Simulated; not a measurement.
**C₂H₄OSi: single points with varied inputs**

How do the results and run time of C₂H₄OSi respond when the settings are drawn wide?

The runs use an electronic-structure code, Gaussian basis; the settings change from run to run.

**1. The relaxed structure**

The geometry comes from an earlier relaxation with PBE0-D4 in a triple-zeta def2 set; it is a stationary point, not always the lowest conformer.

SMILES `[SiH3]C1=CO1`, 8 atoms, charge 0, spin multiplicity 1.

Atoms are counted from 1 here; the program's logs count them from 0.

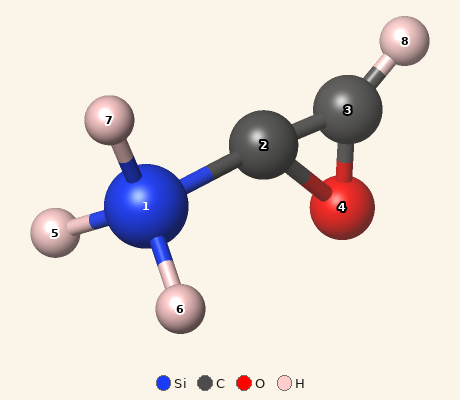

The structure; silicon blue, carbon dark grey, oxygen red, hydrogen pink; atoms are numbered from 1 in the order of the file.

**2. wB97/6-31++G****

This run has atoms shaken by 0.15 Å.

in.yaml reads:

```yaml
crystal:
  periodic: [false, false, false]
  atoms:
    - {symbol: Si, position_ang: [-0.506280, 1.288504, -0.235397]}
    - {symbol: C, position_ang: [0.366993, -0.432477, 0.118421]}
    - {symbol: C, position_ang: [0.448373, -1.680605, 0.732011]}
    - {symbol: O, position_ang: [-0.619933, -1.763689, 0.746780]}
    - {symbol: H, position_ang: [-1.259751, 1.320559, -1.884684]}
    - {symbol: H, position_ang: [-0.899751, 1.797826, 0.407238]}
    - {symbol: H, position_ang: [1.281626, 2.038244, -0.608278]}
    - {symbol: H, position_ang: [1.169303, -2.232260, 0.882857]}
basis:
  gaussian: {orbitals: "6-31++G**"}
hamiltonian: {xc: {name: wB97}}
output: {forces: true}
```

Command:

```bash
$ dft run in.yaml --threads 2 --pin off --events-out ev --progress --plain --max-ram 4352MiB
```

The program printed, cut to the lines that bear on the results:

```text
Functional definition: wB97
  name "wB97"
  cite "Chai & Head-Gordon, J. Chem. Phys. 128, 084106 (2008) doi:10.1063/1.2834918"
  cite "Becke, J. Chem. Phys. 107, 8554 (1997) doi:10.1063/1.475007"
[...]
  # The coefficients of nought are those of the uniform gas.
[...]
      + integral(e_c_pw_opposite_spin*poly(b97_u_opposite, 1, cos1, cos2, cos3, cos4))
1015 factors; their error is unknown
376 factors; integrals over basis functions are off by at most 2.4e-5 eV
[...]
mean field -12045.01363508 eV, -442.6460866856 hartree, gradient 7.9e-5 eV, S^2 0.000000; 0 other end points of the search recorded, 0 dependent functions left out
[...]
reference -12045.01361014 eV, -442.6460857692 hartree; 19, 19 occupied and 85, 85 virtual orbitals, 1015 factors
Total energy: -12045.01361014 eV, -442.6460857692 hartree
Atom 0 at    -0.506280     1.288504    -0.235397 Å, force    23.211108   -25.287040   -34.430131 eV/Å
Atom 1 at     0.366993    -0.432477     0.118421 Å, force    -0.492027     2.665920    -0.550374 eV/Å
Atom 2 at     0.448373    -1.680605     0.732011 Å, force    15.294763    10.196354    -3.458608 eV/Å
Atom 3 at    -0.619933    -1.763689     0.746780 Å, force   -24.341195    -4.011332     1.388788 eV/Å
Atom 4 at    -1.259751     1.320559    -1.884684 Å, force     1.099376    -0.103899     3.163522 eV/Å
Atom 5 at    -0.899751     1.797826     0.407238 Å, force   -19.346624    24.171362    31.023183 eV/Å
Atom 6 at     1.281626     2.038244    -0.608278 Å, force    -3.191259    -1.089135     0.670886 eV/Å
Atom 7 at     1.169303    -2.232260     0.882857 Å, force     7.765859    -6.542229     2.192734 eV/Å
Dipole moment:    -0.027145    -0.128282     0.367014 e Å
```

Wall time 4.9 s (2 threads of Arm Neoverse V1, shared host).

Largest force 48.617 eV/Å, dipole 1.87 D.

**3. PBE0-DH/def2-SVP**

in.yaml reads:

```yaml
crystal:
  periodic: [false, false, false]
  atoms:
    - {symbol: Si, position_ang: [-0.218303, 1.192347, -0.463291]}
    - {symbol: C, position_ang: [0.277902, -0.431923, 0.171325]}
    - {symbol: C, position_ang: [0.516541, -1.619780, 0.622905]}
    - {symbol: O, position_ang: [-0.792007, -1.763058, 0.567968]}
    - {symbol: H, position_ang: [-0.917934, 1.054308, -1.764492]}
    - {symbol: H, position_ang: [-1.104560, 1.884064, 0.505056]}
    - {symbol: H, position_ang: [1.049542, 1.945754, -0.634414]}
    - {symbol: H, position_ang: [1.281019, -2.318714, 0.939343]}
basis:
  gaussian: {orbitals: def2-SVP}
hamiltonian: {xc: {name: PBE0-DH}}
```

Launched as before.

The program printed, cut to the lines that bear on the results:

```text
Functional definition: PBE0-DH
  name "PBE0-DH"
  cite "Brémond & Adamo, J. Chem. Phys. 135, 024106 (2011) doi:10.1063/1.3604569"
  cite "Perdew, Burke & Ernzerhof, Phys. Rev. Lett. 77, 3865 (1996) doi:10.1103/PhysRevLett.77.3865"
[...]
790 factors; integrals over basis functions are off by at most 1.1e-3 eV
[...]
mean field -12042.22055717 eV, -442.5434429659 hartree, gradient 8.3e-6 eV, S^2 0.000000; 0 other end points of the search recorded, 0 dependent functions left out
8 core orbitals not correlated: weight in the atoms' cores, before any rotation towards them, 1.000 or more for the frozen orbitals, at most 0.000 for the correlated occupied ones
reference -12042.22057308 eV, -442.5434435504 hartree; 11, 11 occupied and 61, 61 virtual orbitals, 790 factors
second order -19.25241046 eV of doubles, -0.00000000 eV of singles
Total energy: -12044.62712439 eV, -442.6318826798 hartree
```

Wall time 1.7 s (2 threads of Arm Neoverse V1, shared host).

**4. PBE-QIDH/cc-pVTZ-DK**

in.yaml, as its differences from that of step 3:

```diff
@@ -12,3 +12,3 @@
 basis:
-  gaussian: {orbitals: def2-SVP}
-hamiltonian: {xc: {name: PBE0-DH}}
+  gaussian: {orbitals: cc-pVTZ-DK}
+hamiltonian: {xc: {name: PBE-QIDH}}
```

Same command.

The program printed, cut to the lines that bear on the results:

```text
Functional definition: PBE-QIDH
  name "PBE-QIDH"
  cite "Brémond, Sancho-García, Pérez-Jiménez & Adamo, J. Chem. Phys. 141, 031101 (2014) doi:10.1063/1.4890314"
  cite "Perdew, Burke & Ernzerhof, Phys. Rev. Lett. 77, 3865 (1996) doi:10.1103/PhysRevLett.77.3865"
[...]
1042 factors; integrals over basis functions are off by at most 9.2e-4 eV
[...]
mean field -12061.86852729 eV, -443.2654925496 hartree, gradient 2.6e-6 eV, S^2 0.000000; 0 other end points of the search recorded, 0 dependent functions left out
8 core orbitals not correlated: weight in the atoms' cores, before any rotation towards them, 1.000 or more for the frozen orbitals, at most 0.000 for the correlated occupied ones
reference -12061.86853887 eV, -443.2654929753 hartree; 11, 11 occupied and 161, 161 virtual orbitals, 1042 factors
second order -21.15891250 eV of doubles, -0.00000000 eV of singles
Total energy: -12068.92150970 eV, -443.5246848728 hartree
Relativity: scalar
```

It took 5 s on 2 threads of Arm Neoverse V1, shared host; peak memory 0.32 GiB.

**5. B3LYP/cc-pVTZ-DK**

This run has charge -1, multiplicity 2, coordinates scaled by 1.25.

in.yaml reads:

```yaml
crystal:
  periodic: [false, false, false]
  atoms:
    - {symbol: Si, position_ang: [-0.272879, 1.490434, -0.579114]}
    - {symbol: C, position_ang: [0.347377, -0.539903, 0.214156]}
    - {symbol: C, position_ang: [0.645677, -2.024725, 0.778631]}
    - {symbol: O, position_ang: [-0.990009, -2.203822, 0.709960]}
    - {symbol: H, position_ang: [-1.147418, 1.317885, -2.205615]}
    - {symbol: H, position_ang: [-1.380699, 2.355080, 0.631320]}
    - {symbol: H, position_ang: [1.311927, 2.432193, -0.793018]}
    - {symbol: H, position_ang: [1.601274, -2.898392, 1.174178]}
basis:
  gaussian: {orbitals: cc-pVTZ-DK}
total_charge: -1
magnetization: {spin_polarized: true, initial_magnetization: 1}
hamiltonian: {xc: {name: B3LYP}}
output: {forces: true}
```

Same command.

The program printed, cut to the lines that bear on the results:

```text
Functional definition: B3LYP
  name "B3LYP"
  cite "Stephens, Devlin, Chabalowski & Frisch, J. Phys. Chem. 98, 11623 (1994) doi:10.1021/j100096a001"
  cite "Becke, Phys. Rev. A 38, 3098 (1988) doi:10.1103/PhysRevA.38.3098"
  cite "Lee, Yang & Parr, Phys. Rev. B 37, 785 (1988) doi:10.1103/PhysRevB.37.785"
  cite "Vosko, Wilk & Nusair, Can. J. Phys. 58, 1200 (1980) doi:10.1139/p80-159"
[...]
1022 factors; their error is unknown
[...]
mean field -12074.37783704 eV, -443.7252012040 hartree, gradient 6.3e-6 eV, S^2 0.982179; 7 other end points of the search recorded, 0 dependent functions left out
[...]
reference -12074.37812577 eV, -443.7252118145 hartree; 20, 19 occupied and 160, 161 virtual orbitals, 1022 factors
Total energy: -12074.37812577 eV, -443.7252118145 hartree
Relativity: scalar
Atom 0 at    -0.272879     1.490434    -0.579114 Å, force     0.640226     0.075481     0.022965 eV/Å
Atom 1 at     0.347377    -0.539903     0.214156 Å, force     0.049079    -5.798088     2.114651 eV/Å
Atom 2 at     0.645677    -2.024725     0.778631 Å, force    -4.047296     3.752568    -1.699495 eV/Å
Atom 3 at    -0.990009    -2.203822     0.709960 Å, force     5.965886     0.152689     0.433748 eV/Å
Atom 4 at    -1.147418     1.317885    -2.205615 Å, force     0.927387     0.424251     1.902720 eV/Å
Atom 5 at    -1.380699     2.355080     0.631320 Å, force     1.213984    -0.847453    -1.572249 eV/Å
Atom 6 at     1.311927     2.432193    -0.793018 Å, force    -1.724812    -0.410346     0.008419 eV/Å
Atom 7 at     1.601274    -2.898392     1.174178 Å, force    -3.024454     2.650899    -1.210759 eV/Å
Dipole moment:     0.353454    -0.027791     0.038972 e Å
```

Wall time 22 s (2 threads of Arm Neoverse V1, shared host); peak memory 0.59 GiB.

Largest force 6.172 eV/Å, ⟨S²⟩ 0.982. The spin excess of 0.23 shows a contaminated determinant.

**6. wB97M-V/6-31G**

Set apart from the defaults: atoms shaken by 0.15 Å, a point charge of 0.50 e beside it.

in.yaml reads:

```yaml
crystal:
  periodic: [false, false, false]
  atoms:
    - {symbol: Si, position_ang: [-0.384028, 1.155989, -0.517684]}
    - {symbol: C, position_ang: [0.489089, -0.673833, 0.274293]}
    - {symbol: C, position_ang: [0.668422, -1.823571, 0.683933]}
    - {symbol: O, position_ang: [-0.925087, -1.912709, 0.527033]}
    - {symbol: H, position_ang: [-0.657010, 1.175291, -1.804743]}
    - {symbol: H, position_ang: [-1.116162, 1.908033, 0.475249]}
    - {symbol: H, position_ang: [0.992409, 1.922981, -0.366287]}
    - {symbol: H, position_ang: [1.341531, -2.213478, 1.004123]}
basis:
  gaussian: {orbitals: 6-31G, point_charges: [{charge: 0.50, position_ang: [3.916, -0.527, -0.508]}]}
hamiltonian: {xc: {name: wB97M-V}}
```

Same command.

The program printed, cut to the lines that bear on the results:

```text
Functional definition: wB97M-V
  name "wB97M-V"
  cite "Mardirossian & Head-Gordon, J. Chem. Phys. 144, 214110 (2016) doi:10.1063/1.4952647"
  cite "Becke, J. Chem. Phys. 107, 8554 (1997) doi:10.1063/1.475007"
  cite "Vydrov & Van Voorhis, J. Chem. Phys. 133, 244103 (2010) doi:10.1063/1.3521275"
  # Of w^i u^j: cxij and so on, Table III.
[...]
  gx(w, u) = 1 - cx + cx01*u + cx10*w
  gss(w, u) = css00 + css04*u^4 + css10*w + css20*w^2 + css43*w^4*u^3
  gos(w, u) = cos00 + cos10*w + (cos20 + cos21*u)*w^2 + (cos60 + cos61*u)*w^6
[...]
      + integral(e_c_pw_mod_opposite_spin*gos(b97_w_opposite, b97_u_opposite)) + vv10(b, c)
597 factors; integrals over basis functions are off by at most 2.3e-4 eV
233 factors; integrals over basis functions are off by at most 4.2e-6 eV
[...]
mean field -12050.42795284 eV, -442.8450591933 hartree, gradient 5.9e-5 eV, S^2 0.000000; 0 other end points of the search recorded, 0 dependent functions left out
reference -12050.42798866 eV, -442.8450605096 hartree; 19, 19 occupied and 29, 29 virtual orbitals, 597 factors
Total energy: -12050.42798866 eV, -442.8450605096 hartree
```

It took 4.5 s on 2 threads of Arm Neoverse V1, shared host.

[end of part 1 of 2]
